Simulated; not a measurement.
# The band structure of CdTe

CdTe (space group P6₃mc, No. 186), with a = 4.524 Å and c = 7.428 Å. These bands were calculated with the LDA functional (a plane-wave cutoff of 420 eV and 9 × 9 × 4 k-points). Dots are the computed points. Zero is the top of the valence band.

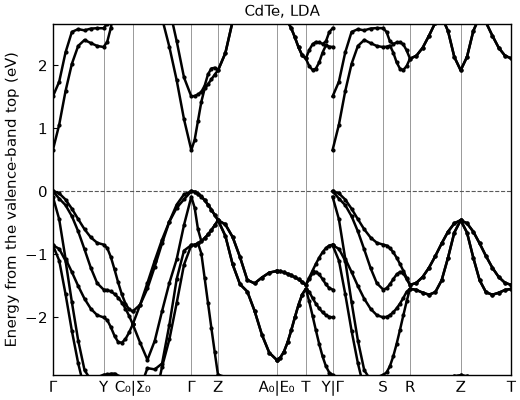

Both band edges lie at Γ on this path. The smallest gap on the path, 0.65 eV, is a vertical one to within 0.01 eV. No spin–orbit coupling is included, which for Te changes the bands noticeably.

| point | highest filled (eV) | lowest empty (eV) | difference (eV) |
| --- | --- | --- | --- |
| Γ | 0.00 | 0.65 | 0.65 |
| Y | −0.85 | 2.29 | 3.14 |
| C₀ | −1.91 | 3.10 | 5.01 |
| Σ₀ | −1.91 | 3.10 | 5.01 |
| Z | −0.46 | 1.92 | 2.38 |
| A₀ | −1.27 | 2.79 | 4.06 |
| E₀ | −1.27 | 2.79 | 4.06 |
| T | −1.49 | 2.11 | 3.60 |
| S | −0.85 | 2.29 | 3.14 |

Some of these levels lie outside the frame of the plot.

Measured cost of the runs behind these results (LDA, CdTe, 4 atoms, k-mesh 9×9×4, cutoff 420 eV), all on 2 threads of Intel Xeon Platinum 8488C (Sapphire Rapids), shared host:

| run | dense mesh | wall time |
| --- | --- | --- |
| cell relaxation | – | 26 s |
| SCF, dense-mesh levels and bands, from a saved state | 18×18×8 | 80 s |
